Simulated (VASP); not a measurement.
# TiSi₂: density of states

Zhiqinite (TiSi₂), orthorhombic, space group Fddd (No. 70); a = 4.805 Å, b = 8.239 Å and c = 8.570 Å. Computed with PBE in VASP (11 × 11 × 11 k-points). The cell was relaxed with PBE. Zero is the Fermi level.

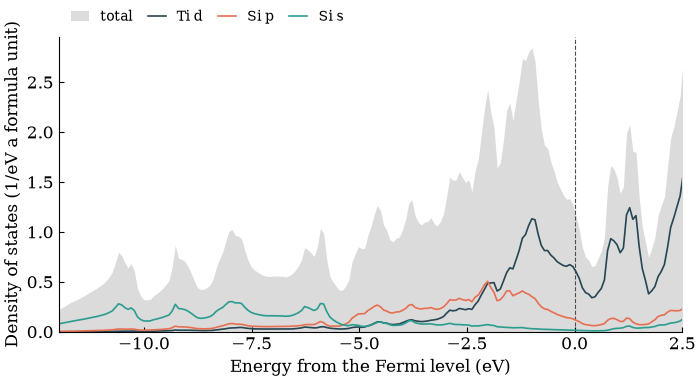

At the Fermi level there are 1.2 states per eV and formula unit. Free of electron–phonon enhancement, the electronic heat capacity that goes with it has γ = 2.8 mJ/(mol K²). What lies between the atoms' spheres is in the total alone.

The run (VASP, SCF and DOS, PBE, TiSi2, 6 atoms, k-mesh 11×11×11, cutoff 400 eV) took 3.9 min on 4 MPI ranks of AMD EPYC 7571, shared host.
